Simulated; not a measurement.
# From LDA to G0W0: LaTaN2O (C2/m)

Aim: the quasiparticle gap of LaTaN2O (C2/m), starting from LDA.

Calculated with an electronic-structure code; LDA, then G0W0 on it, plane waves, PAW.

**What was measured.**

- Gap 1.95 eV: direct optical gap from Tauc plot, La end member of the series; UV-vis diffuse reflectance; powder (“Perovskite Oxynitride Solid Solutions of LaTaON2‐CaTaO2N with Greatly Enhanced Photogenerated Charge Separation for Solar‐Driven Overall Water Splitting”, 2020, pmc:7816695).

**1. The structure**

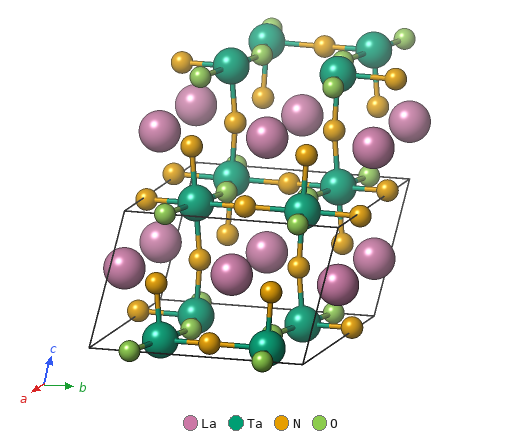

The cell as given, slightly off an axis (lanthanum pink, tantalum teal, nitrogen orange, oxygen green). 1×1×2 cells are drawn. This picture shows the conventional cell, with its axes. Some periodic images of atoms are drawn too.

The cell and positions are those that the Materials Project relaxed with its own functionals (PBE, PBE+U or r2SCAN), kept fixed. At the settings of the band run the largest force is still 0.11 eV/Å. Spin-orbit coupling is left out unless a step names it. The default PAW set here is soft_2. Its files were made with PBE.

**2. The LDA band structure**

Levels along a band path and on the mesh show where this functional puts the band edges.

This step: DFT, LDA, plane waves, PAW.

Input file input.yaml:

```yaml
crystal:
  lattice:
    - [3.983451, -4.035399, 0.0]
    - [3.983451, 4.035399, 0.0]
    - [-3.95767, 0.0, 4.150066]
  atoms:
    - { symbol: La, position: [0.249566, 0.249566, 0.506906] }
    - { symbol: La, position: [0.750434, 0.750434, 0.493094] }
    - { symbol: Ta, position: [0.0, 0.5, 0.0] }
    - { symbol: Ta, position: [0.5, 0.0, 0.0] }
    - { symbol: "N", position: [0.2312, 0.7688, 0.5] }
    - { symbol: "N", position: [0.325549, 0.325549, 0.031479] }
    - { symbol: "N", position: [0.7688, 0.2312, 0.5] }
    - { symbol: "N", position: [0.674451, 0.674451, 0.968521] }
    - { symbol: O, position: [0.810894, 0.189106, 0.0] }
    - { symbol: O, position: [0.189106, 0.810894, 0.0] }
kpoints:
  mp_grid: { grid: [6, 6, 6] }
  band_path:
    path:
      - [[0.0, 0.0, 0.0], [0.0, 0.0, 0.5], [-0.27019712, 0.27019712, 0.5]]
      - [[-0.72980288, -0.27019712, 0.5], [-0.5, -0.5, 0.5], [0.0, 0.0, 0.0], [-0.5, 0.5, 0.0]]
      - [[-0.5, 0.0, 0.5], [0.0, 0.0, 0.0], [-0.5, 0.0, 0.0]]
    npoints: 10
hamiltonian:
  xc: lda
scf:
  occupations: { method: fermi_dirac, width: 0.02 }
  n_extra_bands: 7
output:
  eigenvalues: true
  forces: true
  stress: true
  write_density: true
  write_potential: true
  elf: true
  volumetric_format: npy
```

The run is started by

```
$ dft run input.yaml --threads 3 --pin off --max-ram 92160MiB --backend cuda --events-out ev --progress --plain --runs-dir out --devices 1 --max-vram 13GiB
```

Numbers of over 12 decimals in the logs are rounded to 6 here.

Log:

```text
scf.n_extra_bands = 7 over 40 filled bands (N_el = 80.0): the run solves 47 bands
GPUs: using 1 of 1 available (devices: 1).
Engine: dft, x86_64-unknown-linux-gnu
Pseudopotentials: kind: paw
Pseudopotential: La, paw, valence charge 11, recommended cutoff 420 eV (normal), La.paw
Pseudopotential: Ta, paw, valence charge 13, recommended cutoff 420 eV (normal), Ta.paw
Pseudopotential: N, paw, valence charge 5, recommended cutoff 420 eV (normal), N.paw
Pseudopotential: O, paw, valence charge 6, recommended cutoff 420 eV (normal), O.paw
Functional definition: SPW92
  exchange = slater_x
  correlation = pw_c
device memory: the entry about to start is reckoned to put 3.6 GiB on a device that reports 48.2 GiB free (of which the cap on the GPU budget leaves the run 13.0 GiB)
GPU FFT provider: cuFFT
GPU libraries: cuBLAS 13.8.2, cuFFT 12.4.0, cuSOLVER 12.3.4
Crystal: 10 atoms, lattice volume = 133.423 Å³
Basis set: ecut = 420 eV, 2631 PW (Γ)
Bands: 47, of which v1, the nominal top of the filled ones, is band 40 counted from 1 (39 counted from 0)
Symmetry: 4 space group operations
Space group: C2/m (ITA 12), of the structure as read, at distance tolerance 5.1e-5 Å
k-points: 68 of 216
Non-local potential: La, projectors of the file, l = 0: 3, l = 1: 2, l = 2: 2, l = 3: 3
Non-local potential: Ta, projectors of the file, l = 0: 3, l = 1: 2, l = 2: 2, l = 3: 1
Non-local potential: N, projectors of the file, l = 0: 2, l = 1: 2, l = 2: 1
Non-local potential: O, projectors of the file, l = 0: 2, l = 1: 2, l = 2: 1
PAW form: soft (Blöchl's): semilocal exchange-correlation on the pseudo side does not see the compensation charge
PAW frozen core: La, regenerated for the run's functional, and the local potential with it (the file was generated under x = pbe(κ = 0.804, μ = 0.219515), c = pbe(β = 0.066725))
PAW frozen core: Ta, regenerated for the run's functional, and the local potential with it (the file was generated under x = pbe(κ = 0.804, μ = 0.219515), c = pbe(β = 0.066725))
PAW frozen core: N, regenerated for the run's functional, and the local potential with it (the file was generated under x = pbe(κ = 0.804, μ = 0.219515), c = pbe(β = 0.066725))
PAW frozen core: O, regenerated for the run's functional, and the local potential with it (the file was generated under x = pbe(κ = 0.804, μ = 0.219515), c = pbe(β = 0.066725))
PAW one-centre angular grid: La, 590 points (default); XC on 64 Gauss nodes
PAW one-centre angular grid: Ta, 590 points (default); XC on 64 Gauss nodes
PAW one-centre angular grid: N, 110 points (default); XC on 64 Gauss nodes
PAW one-centre angular grid: O, 110 points (default); XC on 64 Gauss nodes
Initial density: superposition of atomic densities (neutral atoms: chi_scale 0, normalization atom), corrected by the library's trained network
Initial wavefunctions: pseudopotential atomic-orbital guess
GPU buffer pool allocated for 64000 grid points (all kernels)
GPU transforms: local potential and band sums: pruned to the plane-wave sphere, on 40×40×40
Functional: x = slater, c = lda
SCF iter   1: F=—  HF=-34139.045153 eV  |F-HF|=—  |Δ(HF+E_count)|=         —  Δρ=1.38e-2  dr2=2.46e-1  ethr=1.77e-3  ⟨swp⟩=6.3  Hψ=13404  notcnv=0  defer=2
preconditioner: auto → Resta (q_TF=auto, 2.505 Å⁻¹)  ε∞=6.8  [insulator: Δε(μ)=0.471 eV  Ē_g=10.368 eV  σ=0.020 eV  W_gap=1.00  n_scr=26 (ndim 8)  ℏωp=24.9 eV  f_vac=0.000  D(μ)=0.00/eV (n_scr^D=0)  ε∞_Penn≈6.8]
SCF iter   2: F=—  HF=-34138.996165 eV  |F-HF|=—  |Δ(HF+E_count)|=   4.90e-2  Δρ=4.85e-3  dr2=1.49e-2  ethr=3.07e-4  ⟨swp⟩=3.9  Hψ=6480  notcnv=0  defer=167
SCF iter   3: F=—  HF=-34138.992959 eV  |F-HF|=—  |Δ(HF+E_count)|=   3.21e-3  Δρ=2.16e-3  dr2=3.01e-3  ethr=1.87e-5  ⟨swp⟩=2.9  Hψ=5629  notcnv=0  defer=167
SCF iter   4: F=—  HF=-34138.992373 eV  |F-HF|=—  |Δ(HF+E_count)|=   5.86e-4  Δρ=3.93e-4  dr2=1.52e-4  ethr=3.76e-6  ⟨swp⟩=3.4  Hψ=5987  notcnv=0  defer=167
SCF iter   5: F=—  HF=-34138.992300 eV  |F-HF|=—  |Δ(HF+E_count)|=   7.31e-5  Δρ=1.72e-4  dr2=3.94e-5  ethr=1.90e-7  ⟨swp⟩=2.0  Hψ=5229  notcnv=0  defer=167
SCF iter   6: F=—  HF=-34138.992316 eV  |F-HF|=—  |Δ(HF+E_count)|=   1.62e-5  Δρ=4.10e-5  dr2=2.14e-6  ethr=4.92e-8  ⟨swp⟩=2.0  Hψ=4676  notcnv=0  defer=167
SCF iter   7: F=—  HF=-34138.992316 eV  |F-HF|=—  |Δ(HF+E_count)|=   2.75e-8  Δρ=1.09e-5  dr2=1.79e-7  ethr=2.67e-9  ⟨swp⟩=2.0  Hψ=4442  notcnv=0  defer=167
SCF iter   8: F=-34138.992316 eV  HF=-34138.992316 eV  |F-HF|=4.58e-9  |Δ(HF+E_count)|=   2.86e-9  Δρ=2.97e-6  dr2=1.28e-8  ethr=1.25e-10  ⟨swp⟩=22.0  Hψ=31925  notcnv=0
SCF 1 converged in 8 iterations: F = -34138.992316 eV  dr2 = 1.28e-8
  greatest PAW one-centre occupation: 1.000 electrons in one spin orbital (limit 2), on the Ta atom at site 3 (counted from 0), in its partial waves of l = 0
device memory: the entry about to start is reckoned to put 2.8 GiB on a device that reports 47.6 GiB free (of which the cap on the GPU budget leaves the run 13.0 GiB)
NSCF: frozen V_eff on 73 k-points
SCF converged after 8 iterations
Free energy (F): -34138.992316 eV
Harris-Foulkes:  -34138.992316 eV  (|F-HF|=4.58e-9)
Internal energy: -34138.992316 eV  (E = F + TS)
E sigma→0 (E₀):  -34138.992316 eV
Fermi energy:    13.576413 eV
--- Per-component energies (eV) ---
  E_band       = -227.290317
  E_kinetic    = 1975.613021
  E_local      = -3259.388140  (includes V_loc(G=0)·N_el)
  E_nonlocal   = 526.743873
  E_hartree    = 1123.486425
  E_xc         = -1092.682660
  E_vxc        = -1192.627809  (∫ρ·V_xc dr)
  E_paw        = -27552.293638  (= ΣΔE_a)
  E_vpaw       = -524.610359  (= ΣTr[D̂ρ^β])
  E_aug_tail   = 0.005768  (compensation charges beyond the density's cutoff)
  E_ewald      = -5862.154222
  E_core_change = 1.677257  (= ΣΔE_core)
  E_smearing   = -0.000000  (= −TS)
  E_closure    = -0.000000  (closes the sum)
  Σ components = -34138.992316   (vs F -34138.992316, Δ=0.00e0)
--- Forces (eV/Å), atoms counted from 1 ---
  atom   1  La    -0.02004875     0.00000000    -0.03826447
  atom   2  La     0.02004875     0.00000000     0.03826447
  atom   3  Ta     0.00000000     0.00000000     0.00000000
  atom   4  Ta     0.00000000     0.00000000     0.00000000
  atom   5  N      0.00000000    -0.07321181     0.00000000
  atom   6  N     -0.03992736     0.00000000    -0.10086952
  atom   7  N     -0.00000000     0.07321181    -0.00000000
  atom   8  N      0.03992736     0.00000000     0.10086952
  atom   9  O     -0.00000000     0.06742094     0.00000000
  atom  10  O      0.00000000    -0.06742094    -0.00000000
  max |Σ_I F_I| component: 1.39e-17 eV/Å
--- Stress (GPa, compression-positive) ---
      -11.517967       0.000000      -0.073140
        0.000000     -11.043561      -0.000000
       -0.073140      -0.000000     -11.383860
  P = ⅓ Tr σ = -11.3151 GPa (-113.151 kbar)
--- Band table (eV; the first three rows and the last of 68) ---
  k-point 0: bands = [... 36 lower, 12.4332, 12.7262, 12.8752, 13.2814, 14.0571, 14.1738, 14.1806, 15.3023, ... 3 higher]
  k-point 1: bands = [... 36 lower, 12.4045, 12.4233, 12.6344, 12.8870, 14.1983, 14.7073, 14.7460, 15.5075, ... 3 higher]
  k-point 2: bands = [... 36 lower, 11.9544, 12.0156, 12.4023, 12.7732, 14.2647, 15.5666, 15.7142, 15.9481, ... 3 higher]
  k-point 67: bands = [... 36 lower, 11.1110, 13.0588, 13.1063, 13.2367, 14.0073, 15.7373, 15.8336, 16.2312, ... 3 higher]
```

It took 15 s on 1 × NVIDIA H100 80GB HBM3 (shared by 6 runs) with 3 threads of AMD EPYC 7R13 (Zen 3), shared host; peak memory 1.1 GiB; 35 s of CPU time.

Numbers from this step:

* pressure: -11.32 GPa
* filled bands: 40
* gap: 0.5848 eV
* valence top at: Γ
* conduction bottom at: Y
* least direct gap: 0.7706 eV

Over mesh and path the gap is 0.585 eV, from k = Γ to k = (-0.500, 0.500, 0.000). The least direct gap found is 0.771 eV, at k = (-0.500, -0.500, 0.500). The pressure in this cell is -11 GPa; the cell is kept.

The electronic bands at the labelled points (eV, zero at the top of the highest nominally filled band):

```csv
point,band 37,band 38,band 39,band 40,band 41,band 42,band 43,band 44
Γ,-0.85,-0.56,-0.41,0.00,0.78,0.89,0.90,2.02
A,-1.24,-1.17,-0.90,-0.60,1.02,2.41,2.75,2.87
I2,-1.60,-1.22,-0.89,-0.41,2.10,2.19,2.74,2.84
jump to I,-1.60,-1.22,-0.89,-0.41,2.10,2.19,2.74,2.84
M2,-2.17,-0.22,-0.18,-0.04,0.73,2.46,2.55,2.95
Γ,-0.85,-0.56,-0.41,0.00,0.78,0.89,0.90,2.02
Y,-1.34,-1.14,-0.85,-0.73,0.58,2.41,2.79,3.04
jump to L2,-1.46,-1.35,-0.89,-0.64,2.26,2.44,2.51,2.60
Γ,-0.85,-0.56,-0.41,0.00,0.78,0.89,0.90,2.02
V2,-1.43,-1.30,-0.73,-0.46,2.19,2.36,2.44,2.57
```

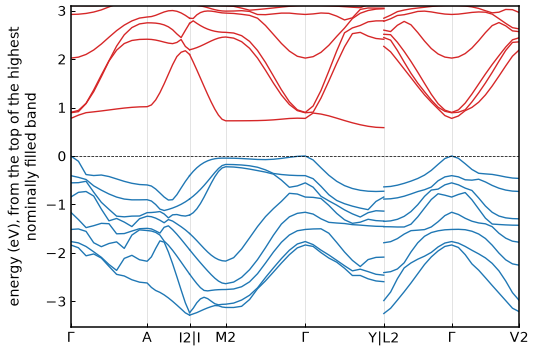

Electronic bands along the path; lines of filled and empty bands in two colours.

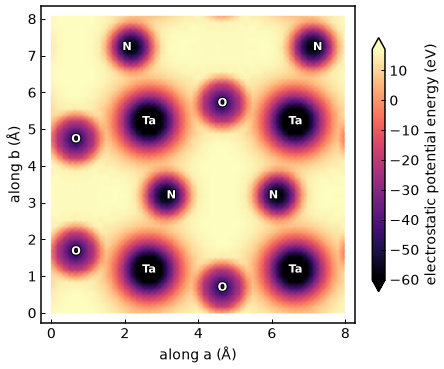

Electrostatic potential energy in the ab plane of the conventional cell at fractional z = 0.000, with atoms of Ta and N and O within 0.2 Å of it. With pseudopotentials it is smooth inside the atoms' cores, unlike the true potential. The map starts off the cell's origin, so that atoms lie inside it.

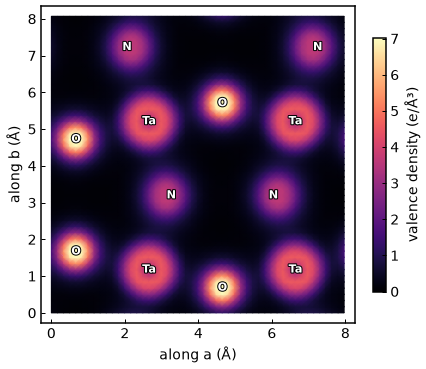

Valence density in the ab plane of the conventional cell at fractional z = 0.000, with atoms of Ta and N and O within 0.2 Å of it. It is the smooth field of the valence electrons, not physical close to the nuclei. The map starts off the cell's origin, so that atoms lie inside it.

(Part 1 of 3 ends here.)

[Paths, hosts, dates, memory and timing lines, banners, echoed tables and standing remarks are left out of the program output.]

[Logs are printed without paths, hosts, clocks, repeated set-up lines and the standing remarks that a program may print on its own settings, such as how far it seeks lower states.]

[Runs of the session that timed out or met a known fault of the program may be left out.]

[Cells called generated may have been cut or substituted from an entry of the Crystallography Open Database or the Materials Project.]

[Hosts, paths, dates, database ids (printed as entryN), source tags and the programs' standing remarks are cut or masked in the printed files.]

[Where an RPA ε∞ is given, it is that of the G0W0 mesh and is not shown converged in it. Names of k-points follow the symmetry that the program found, which can be lower than the space group named. Band edges on a path are those of the sampled points; other points can move an edge, and change direct to indirect where valleys lie close.]

[Hybrid gaps are those of their k-mesh and are not shown converged in it.]
